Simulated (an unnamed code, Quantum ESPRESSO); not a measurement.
# CsH (Pm-3m): potentials for phonons, part 2 of 3

Wanted: the same phonon run on CsH (Pm-3m) at several levels.

Quantum ESPRESSO 7.5; DFT LDA, scalar-relativistic, plane waves, PseudoDojo norm-conserving pseudopotentials.

So far. Step 2 (A probe with smearing): A gap of 2.3 eV opens on this mesh, so the crystal is taken as an insulator; the start stands at -2.0 GPa. Step 4 (Ground state): The cell stands at -0.0060 GPa, close enough for phonons.

**5. Zone-centre response**

At q = 0 one unit cell holds all displacements; symmetry groups them into irreducible representations that are solved one by one. The response to a field gives ε∞ and the Born charges, which polar modes need.

The input, ph.in:

```
phonons
 &inputph
    prefix='x',
    outdir='./tmp',
    fildyn='g.dyn',
    tr2_ph=1.0d-18,
    epsil=.true.,
 /
0.000000000 0.000000000 0.000000000
```

Run with:

```
$ OMP_NUM_THREADS=1 mpirun -n 4 ph.x -nk 4 -in ph.in > ph.out
```

Log:

```text
[banners, grids, parts of the stress and lines that vanish by symmetry left out]
[banner, memory and clock lines left out]
Program PHONON v.7.5

     ./tmp/x.save/

     IMPORTANT: XC functional enforced from input :
     Exchange-correlation= PW
                           (   1   4   0   0   0   0   0)
     Any further DFT definition will be discarded
     Please, verify this is what you really want

     G-vector sticks info

     Reading collected, re-writing distributed wavefunctions in ./tmp/

     Number and degeneracy of irreps per q-point
       N         xq(1)         xq(2)         xq(3)   N irreps
       1   0.000000000   0.000000000   0.000000000       2
        3   3

     Calculation of q =    0.0000000   0.0000000   0.0000000

     phonons

     bravais-lattice index     =            0
     lattice parameter (alat)  =       6.8721  a.u.
     unit-cell volume          =     324.5391 (a.u.)^3
     number of atoms/cell      =            2
     number of atomic types    =            2
     kinetic-energy cut-off    =      74.0000  Ry
     charge density cut-off    =     296.0000  Ry
     convergence threshold     =      1.0E-18
     beta                      =       0.7000
     number of iterations used =            4
     Exchange-correlation= PW
                           (   1   4   0   0   0   0   0)

     celldm(1)=    6.87209  celldm(2)=    0.00000  celldm(3)=    0.00000
     celldm(4)=    0.00000  celldm(5)=    0.00000  celldm(6)=    0.00000

     crystal axes: (cart. coord. in units of alat)
               a(1) = (  1.0000  0.0000  0.0000 )
               a(2) = (  0.0000  1.0000  0.0000 )
               a(3) = (  0.0000  0.0000  1.0000 )

     reciprocal axes: (cart. coord. in units 2 pi/alat)
               b(1) = (  1.0000  0.0000  0.0000 )
               b(2) = (  0.0000  1.0000  0.0000 )
               b(3) = (  0.0000  0.0000  1.0000 )

     Atoms inside the unit cell:

     Cartesian axes

     site n.  atom      mass           positions (alat units)
        1  Cs    132.9055   tau(    1) = (    0.00000    0.00000    0.00000  )
        2  H       1.0080   tau(    2) = (    0.50000    0.50000    0.50000  )

     Computing dynamical matrix for
                    q = (   0.0000000   0.0000000   0.0000000 )

     49 Sym.Ops. (with q -> -q+G )

     G cutoff =  354.0870  (  28017 G-vectors)     FFT grid: ( 40, 40, 40)
     number of k points=    20
                       cart. coord. in units 2pi/alat
        k(    1) = (   0.0000000   0.0000000   0.0000000), wk =   0.0092593
        k(    2) = (   0.0000000   0.0000000   0.1666667), wk =   0.0555556
        k(    3) = (   0.0000000   0.0000000   0.3333333), wk =   0.0555556
        [... further k-points left out ...]

     PseudoPot. # 1 for Cs read from file:
     ./pseudo/Cs.upf
     Pseudo is Norm-conserving + core correction, Zval =  9.0
     Using radial grid of 2328 points,  8 beta functions with:
                l(1) =   0
                l(2) =   0
                l(3) =   1
                l(4) =   1
                l(5) =   2
                l(6) =   2
                l(7) =   3
                l(8) =   3

     PseudoPot. # 2 for H  read from file:
     ./pseudo/H.upf
     Pseudo is Norm-conserving, Zval =  1.0
     Using radial grid of 1180 points,  3 beta functions with:
                l(1) =   0
                l(2) =   0
                l(3) =   1

     Mode symmetry, O_h (m-3m)  point group:

     Electric field:
     Dielectric constant
     Born effective charges as d Force / d E

     Atomic displacements:
     There are    2 irreducible representations

     Representation     1      3 modes -  To be done

     Representation     2      3 modes -  To be done

     Alpha used in Ewald sum =   2.8000

     Electric Fields Calculation

      thresh= 1.000E-02 alpha_mix =  0.700 |ddv_scf|^2 =  8.500E-08

      thresh= 2.915E-05 alpha_mix =  0.700 |ddv_scf|^2 =  1.059E-08

      thresh= 1.029E-05 alpha_mix =  0.700 |ddv_scf|^2 =  9.656E-11

      thresh= 9.827E-07 alpha_mix =  0.700 |ddv_scf|^2 =  3.664E-12

      thresh= 1.914E-07 alpha_mix =  0.700 |ddv_scf|^2 =  9.932E-15

      thresh= 9.966E-09 alpha_mix =  0.700 |ddv_scf|^2 =  1.587E-17

      thresh= 3.984E-10 alpha_mix =  0.700 |ddv_scf|^2 =  4.607E-19

     End of electric fields calculation

          Dielectric constant in cartesian axis

          (       4.251847388       0.000000000       0.000000000 )
          (       0.000000000       4.251847388       0.000000000 )
          (       0.000000000       0.000000000       4.251847388 )

          Effective charges (d Force / dE) in cartesian axis without acoustic sum rule applied (asr)

           atom    1  Cs    Mean Z*:        1.17112
      Ex  (        1.17112        0.00000        0.00000 )
      Ey  (        0.00000        1.17112        0.00000 )
      Ez  (        0.00000        0.00000        1.17112 )
           atom    2  H     Mean Z*:       -1.17596
      Ex  (       -1.17596        0.00000        0.00000 )
      Ey  (        0.00000       -1.17596        0.00000 )
      Ez  (        0.00000        0.00000       -1.17596 )

          Effective charges Sum: Mean:       -0.00484
             -0.00484        0.00000        0.00000
              0.00000       -0.00484        0.00000
              0.00000        0.00000       -0.00484

          Effective charges (d Force / dE) in cartesian axis with asr applied:
           atom    1  Cs    Mean Z*:        1.17354
      E*x (        1.17354        0.00000        0.00000 )
      E*y (        0.00000        1.17354        0.00000 )
      E*z (        0.00000        0.00000        1.17354 )
           atom    2  H     Mean Z*:       -1.17354
      E*x (       -1.17354        0.00000        0.00000 )
      E*y (        0.00000       -1.17354        0.00000 )
      E*z (        0.00000        0.00000       -1.17354 )

     Representation #   1 modes #   1   2   3

     Self-consistent Calculation

      thresh= 1.000E-02 alpha_mix =  0.700 |ddv_scf|^2 =  5.590E-09

      thresh= 7.477E-06 alpha_mix =  0.700 |ddv_scf|^2 =  1.941E-10

      thresh= 1.393E-06 alpha_mix =  0.700 |ddv_scf|^2 =  1.213E-11

      thresh= 3.483E-07 alpha_mix =  0.700 |ddv_scf|^2 =  7.957E-14

      thresh= 2.821E-08 alpha_mix =  0.700 |ddv_scf|^2 =  4.191E-16

      thresh= 2.047E-09 alpha_mix =  0.700 |ddv_scf|^2 =  7.497E-18

      thresh= 2.738E-10 alpha_mix =  0.700 |ddv_scf|^2 =  5.804E-20

     End of self-consistent calculation

     Convergence has been achieved

     Representation #   2 modes #   4   5   6

     Self-consistent Calculation

      thresh= 1.000E-02 alpha_mix =  0.700 |ddv_scf|^2 =  1.831E-07

      thresh= 4.279E-05 alpha_mix =  0.700 |ddv_scf|^2 =  1.494E-08

      thresh= 1.222E-05 alpha_mix =  0.700 |ddv_scf|^2 =  1.733E-10

      thresh= 1.316E-06 alpha_mix =  0.700 |ddv_scf|^2 =  4.528E-13

      thresh= 6.729E-08 alpha_mix =  0.700 |ddv_scf|^2 =  2.791E-15

      thresh= 5.283E-09 alpha_mix =  0.700 |ddv_scf|^2 =  3.187E-17

      thresh= 5.646E-10 alpha_mix =  0.700 |ddv_scf|^2 =  1.488E-19

     End of self-consistent calculation

     Convergence has been achieved

     Number of q in the star =    1
     List of q in the star:
          1   0.000000000   0.000000000   0.000000000

          Dielectric constant in cartesian axis

          (       4.251847388       0.000000000       0.000000000 )
          (       0.000000000       4.251847388       0.000000000 )
          (       0.000000000       0.000000000       4.251847388 )

          Effective charges (d Force / dE) in cartesian axis without acoustic sum rule applied (asr)

           atom    1  Cs    Mean Z*:        1.17112
      Ex  (        1.17112        0.00000        0.00000 )
      Ey  (        0.00000        1.17112        0.00000 )
      Ez  (        0.00000        0.00000        1.17112 )
           atom    2  H     Mean Z*:       -1.17596
      Ex  (       -1.17596        0.00000        0.00000 )
      Ey  (        0.00000       -1.17596        0.00000 )
      Ez  (        0.00000        0.00000       -1.17596 )

          Effective charges Sum: Mean:       -0.00484
             -0.00484        0.00000        0.00000
              0.00000       -0.00484        0.00000
              0.00000        0.00000       -0.00484

          Effective charges (d Force / dE) in cartesian axis with asr applied:
           atom    1  Cs    Mean Z*:        1.17354
      E*x (        1.17354        0.00000        0.00000 )
      E*y (        0.00000        1.17354        0.00000 )
      E*z (        0.00000        0.00000        1.17354 )
           atom    2  H     Mean Z*:       -1.17354
      E*x (       -1.17354        0.00000        0.00000 )
      E*y (        0.00000       -1.17354        0.00000 )
      E*z (        0.00000        0.00000       -1.17354 )

     Diagonalizing the dynamical matrix

     q = (    0.000000000   0.000000000   0.000000000 )

 **************************************************************************
     freq (    1) =       0.016762 [THz] =       0.559121 [cm-1]
     freq (    2) =       0.016762 [THz] =       0.559121 [cm-1]
     freq (    3) =       0.016762 [THz] =       0.559121 [cm-1]
     freq (    4) =      12.460939 [THz] =     415.652199 [cm-1]
     freq (    5) =      12.460939 [THz] =     415.652199 [cm-1]
     freq (    6) =      12.460939 [THz] =     415.652199 [cm-1]
 **************************************************************************

     Mode symmetry, O_h (m-3m)  point group:

     freq (   1-   3) =          0.6  [cm-1]   --> T_1u G_15  G_4- I
     freq (   4-   6) =        415.7  [cm-1]   --> T_1u G_15  G_4- I
```

Read from the output:

- miss of the charge sum rule: 0.004840 e
- largest acoustic frequency at the zone centre before the sum rule: 0.56 cm⁻¹
- highest optical zone-centre mode (no LO-TO term): 415.6 cm⁻¹
- lowest optical zone-centre mode: 415.6 cm⁻¹
- mean high-frequency dielectric constant: 4.252
- largest Born charge in size (third of the trace): 1.176 e

Born charge (rows field, columns displacement), before the sum rule (e), principal values of the symmetric part by kind of site:

| atom | atoms with these values | low | middle | high | mean |
| --- | --- | --- | --- | --- | --- |
| Cs1 | 1 | 1.17 | 1.17 | 1.17 | 1.17 |
| H2 | 1 | -1.18 | -1.18 | -1.18 | -1.18 |

In full for H2:

```
-1.18  0.00  0.00
 0.00 -1.18  0.00
 0.00  0.00 -1.18
```

High-frequency dielectric tensor:

```
4.25 0.00 0.00
0.00 4.25 0.00
0.00 0.00 4.25
```

The acoustic modes at Γ come out as far as 0.6 cm⁻¹ from zero, where they should vanish, a small numerical error; the Born charges miss their sum rule by 0.0048 e, which is good.

**6. Modes with the sum rule**

A rigid shift of the crystal must cost nothing, but grids and finite bases break this; the acoustic sum rule is imposed before the matrix is diagonalised again. With Born charges the intensities follow, and the static dielectric tensor.

The input, dynmat.in:

```
 &input
    fildyn='g.dyn',
    asr='simple',
    fileig='dynmat.eig',
    lperm=.true.,
 /
```

Run with:

```
$ dynmat.x -in dynmat.in > dynmat.out
```

Log:

```text
[banner, memory and clock lines left out]
Program DYNMAT v.7.5

     Reading Dynamical Matrix from file g.dyn
     ...Force constants read
     ...epsilon and Z* read
     A direction for q was not specified:TO-LO splitting will be absent

     Polarizability (A^3 units)
     multiply by 0.479858 for Clausius-Mossotti correction
        12.444880    0.000000    0.000000
         0.000000   12.444880    0.000000
         0.000000    0.000000   12.444880

     IR activities are in (D/A)^2/amu units

# mode   [cm-1]    [THz]      IR
    1     -0.00   -0.0000    0.0000
    2     -0.00   -0.0000    0.0000
    3      0.00    0.0000    0.0000
    4    415.64   12.4606   31.7604
    5    415.64   12.4606   31.7604
    6    415.64   12.4606   31.7604

Electronic dielectric permittivity tensor (relative, adimensional)
         4.251847    0.000000    0.000000
         0.000000    4.251847    0.000000
         0.000000    0.000000    4.251847

 ... with zone-center polar mode contributions
        12.405055   -0.000000   -0.000000
        -0.000000   12.405055    0.000000
        -0.000000    0.000000   12.405055
```

Numbers from this step:

* mean static dielectric constant: 12.41

Unit eigenvectors of the mass-weighted matrix after the sum rule; no LO-TO term. The modes at Γ (shares of kinetic energy by element, %):

```csv
mode,frequency (cm⁻¹),symmetry,Cs %,H %
1,0.0,acoustic,99,1
2,0.0,acoustic,99,1
3,0.0,acoustic,99,1
4,415.6,T1u,1,99
5,415.6,T1u,1,99
6,415.6,T1u,1,99
```

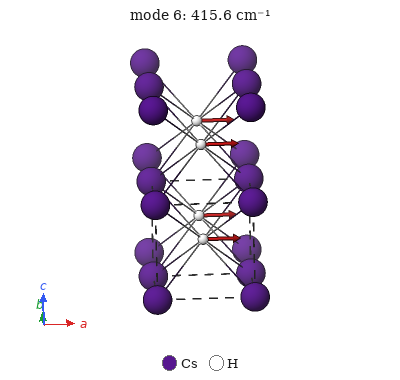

Displacement patterns of mode 6 at Γ; arrows are exaggerated. 1×2×2 cells are drawn. Some periodic images of atoms are drawn too.

Degenerate modes summed, no LO-TO term. Infrared lines, with heights relative to the strongest:

```csv
position (cm⁻¹),lines merged,label,"IR intensity, relative"
416,3,T1u,100
```

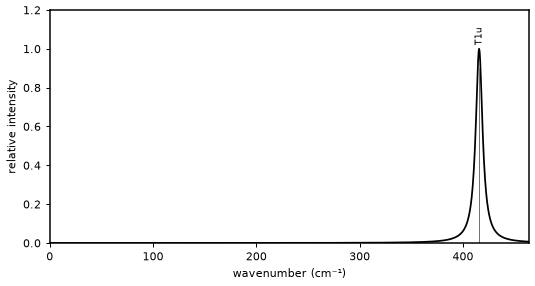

The infrared spectrum, broadened with Lorentzians of width 8 cm⁻¹; bars mark the lines.

Static dielectric tensor (ions relaxed, fixed cell):

```
12.41  0.00  0.00
 0.00 12.41  0.00
 0.00  0.00 12.41
```

The rule moves no optical mode by more than 0.1 cm⁻¹.

**7. Modes along a direction of q (1 0 0)**

A longitudinal polar mode sets up a macroscopic field that stiffens it; the term hangs on the direction from which q goes to zero.

The input, dynmat.in:

```
 &input
    fildyn='g.dyn',
    asr='simple',
    fileig='dynmat.eig',
    q(1)=1.0,
    q(2)=0.0,
    q(3)=0.0,
 /
```

Run with:

```
$ dynmat.x -in dynmat.in > dynmat.out
```

Log:

```text
[banner, memory and clock lines left out]
Program DYNMAT v.7.5

     Reading Dynamical Matrix from file g.dyn
     ...Force constants read
     ...epsilon and Z* read

     Polarizability (A^3 units)
     multiply by 0.479858 for Clausius-Mossotti correction
        12.444880    0.000000    0.000000
         0.000000   12.444880    0.000000
         0.000000    0.000000   12.444880

     IR activities are in (D/A)^2/amu units

# mode   [cm-1]    [THz]      IR
    1     -0.00   -0.0000    0.0000
    2     -0.00   -0.0000    0.0000
    3      0.00    0.0000    0.0000
    4    415.64   12.4606   31.7604
    5    415.64   12.4606   31.7604
    6    709.95   21.2839   31.7604
```

Read from the output:

```
highest mode moved by the LO-TO term : 710.0 cm⁻¹
```

Zone-centre frequencies as printed; negative means imaginary. Modes:

```csv
mode,frequency (cm⁻¹)
1,0
2,0
3,0
4,415.6
5,415.6
6,710
```

The field moves one mode, from 416 to 710 cm⁻¹; the others stay.

**8. Relaxing the cell and atoms, LDA, GBRV ultrasoft**

Each level has its own equilibrium cell, and frequencies belong to that cell.

The potential files change with the level, under the same file names as before.

This step: DFT LDA, scalar-relativistic, plane waves, GBRV ultrasoft pseudopotentials (Quantum ESPRESSO 7.5).

The input, relax.in:

```
 &control
    calculation='vc-relax',
    prefix='x',
    outdir='./tmp',
    pseudo_dir='./pseudo',
    tprnfor=.true.,
    tstress=.true.,
    forc_conv_thr=2.0d-05,
    etot_conv_thr=1.0d-07,
    nstep=40,
 /
 &system
    ibrav=0,
    nat=2,
    ntyp=2,
    ecutwfc=40.0,
    ecutrho=240.0,
    occupations='fixed',
    nbnd=7,
 /
 &electrons
    conv_thr=1.0d-11,
    mixing_beta=0.7,
    electron_maxstep=100,
 /
 &ions
 /
 &cell
    press_conv_thr=0.1,
 /
ATOMIC_SPECIES
 Cs    132.9055  Cs.upf
 H       1.0080  H.upf
CELL_PARAMETERS angstrom
     3.636554819    0.000000000    0.000000000
     0.000000000    3.636554819    0.000000000
     0.000000000    0.000000000    3.636554819
ATOMIC_POSITIONS crystal
 Cs     0.000000000   0.000000000   0.000000000
 H      0.500000000   0.500000000   0.500000000
K_POINTS automatic
 6 6 6 0 0 0
```

Run with:

```
$ OMP_NUM_THREADS=1 mpirun -n 4 pw.x -nk 4 -in relax.in > relax.out
```

Log:

```text
[banners, grids, parts of the stress and lines that vanish by symmetry left out]
[banner, memory and clock lines left out]
Program PWSCF v.7.5

[...]
kinetic-energy cutoff     =      40.0000  Ry
     charge density cutoff     =     240.0000  Ry
     scf convergence threshold =      1.0E-11
[...]
energy convergence thresh.=      1.0E-07
     force convergence thresh. =      2.0E-05
     press convergence thresh. =      1.0E-01
     Exchange-correlation=  SLA  PZ   NOGX NOGC
                           (   1   1   0   0   0   0   0)
[...]
48 Sym. Ops., with inversion, found
[...]
number of k points=    20
[...]
End of self-consistent calculation
[...]
highest occupied, lowest unoccupied level (ev):     5.3524    7.7810
!    total energy              =     -64.21356954 Ry
[...]
convergence has been achieved in  10 iterations
[...]
kinetic-energy cutoff     =      40.0000  Ry
     charge density cutoff     =     240.0000  Ry
     scf convergence threshold =      1.0E-13
[...]
press convergence thresh. =      1.0E-01
     Exchange-correlation=  SLA  PZ   NOGX NOGC
                           (   1   1   0   0   0   0   0)
[...]
48 Sym. Ops., with inversion, found
[...]
number of k points=    20
[...]
End of self-consistent calculation
[...]
highest occupied, lowest unoccupied level (ev):     5.3966    7.8228
!    total energy              =     -64.21357489 Ry
[...]
convergence has been achieved in  11 iterations
[...]
atom    1 type  1   force =     0.00000000    0.00000000    0.00000000
     atom    2 type  2   force =     0.00000000    0.00000000    0.00000000
     Total force =     0.000000     Total SCF correction =     0.000000
[...]
total   stress  (Ry/bohr**3)                   (kbar)     P=        0.00
[...]
XML data file, charge density, pseudopotentials, collected wavefunctions
```

The steps of the relaxation:

| step | energy less that of the first step (eV) | largest force (eV/Å) | pressure (GPa) | volume (Å³) |
| --- | --- | --- | --- | --- |
| 1 | 0.0000 | 0.0000 | -0.10 | 48.09 |
| 2 | 0.0000 | 0.0000 | -0.09 | 48.07 |
| 3 | 0.0000 | 0.0000 | -0.08 | 48.03 |
| 4 | -0.0001 | 0.0000 | -0.06 | 47.97 |
| 5 | -0.0001 | 0.0000 | -0.02 | 47.89 |
| 6 | -0.0001 | 0.0000 | 0.00 | 47.83 |
| 7 | -0.0001 | 0.0000 | 0.00 | 47.83 |
| 8 | -0.0001 | 0.0000 | 0.00 | 47.83 |

```csv
"conventional cell, symmetrised",before,after,change
a (Å),3.637,3.630,-0.2 %
b (Å),3.637,3.630,-0.2 %
c (Å),3.637,3.630,-0.2 %
volume (Å³/atom),24.05,23.92,-0.5 %
```

The relaxed structure:

```
CELL_PARAMETERS angstrom
3.63003 0.00000 0.00000
0.00000 3.63003 0.00000
0.00000 0.00000 3.63003
ATOMIC_POSITIONS crystal
Cs 0.00000 0.00000 0.00000
H 0.50000 0.50000 0.50000
```

Read from the output:

```yaml
volume_per_atom: 23.92 Å³
pressure: 0 GPa
gap_on_the_k_mesh: 2.426 eV
```

The volume changes by -0.5 % from the cell with which this run began.

**9. Ground state, LDA, GBRV ultrasoft**

The input, scf.in:

```
 &control
    calculation='scf',
    prefix='x',
    outdir='./tmp',
    pseudo_dir='./pseudo',
    tprnfor=.true.,
    tstress=.true.,
 /
 &system
    ibrav=0,
    nat=2,
    ntyp=2,
    ecutwfc=40.0,
    ecutrho=240.0,
    occupations='fixed',
    nbnd=7,
 /
 &electrons
    conv_thr=1.0d-12,
    mixing_beta=0.7,
    electron_maxstep=100,
 /
ATOMIC_SPECIES
 Cs    132.9055  Cs.upf
 H       1.0080  H.upf
CELL_PARAMETERS angstrom
     3.630032771    0.000000000    0.000000000
     0.000000000    3.630032771    0.000000000
     0.000000000    0.000000000    3.630032771
ATOMIC_POSITIONS crystal
 Cs     0.000000000   0.000000000   0.000000000
 H      0.500000000   0.500000000   0.500000000
K_POINTS automatic
 6 6 6 0 0 0
```

Run with:

```
$ OMP_NUM_THREADS=1 mpirun -n 4 pw.x -nk 4 -in scf.in > scf.out
```

Log:

```text
[banners, grids, parts of the stress and lines that vanish by symmetry left out]
[banner, memory and clock lines left out]
Program PWSCF v.7.5

[...]
kinetic-energy cutoff     =      40.0000  Ry
     charge density cutoff     =     240.0000  Ry
     scf convergence threshold =      1.0E-12
[...]
Exchange-correlation=  SLA  PZ   NOGX NOGC
                           (   1   1   0   0   0   0   0)
[...]
48 Sym. Ops., with inversion, found
[...]
number of k points=    20
[...]
End of self-consistent calculation
[...]
highest occupied, lowest unoccupied level (ev):     5.3966    7.8228
!    total energy              =     -64.21357489 Ry
[...]
convergence has been achieved in  11 iterations
[...]
atom    1 type  1   force =     0.00000000    0.00000000    0.00000000
     atom    2 type  2   force =     0.00000000    0.00000000    0.00000000
     Total force =     0.000000     Total SCF correction =     0.000000
[...]
total   stress  (Ry/bohr**3)                   (kbar)     P=        0.00
[...]
XML data file, charge density, pseudopotentials, collected wavefunctions
```

(Continued in part 3 of 3.)

[Host names and launcher messages were left out of these logs when they were recorded.]

[Logs are printed without paths, hosts, clocks, repeated set-up lines and the standing remarks that a program may print on its own settings, such as how far it seeks lower states.]

[Hosts, paths, dates, database ids (printed as entryN), source tags and the programs' standing remarks are cut or masked in the printed files.]
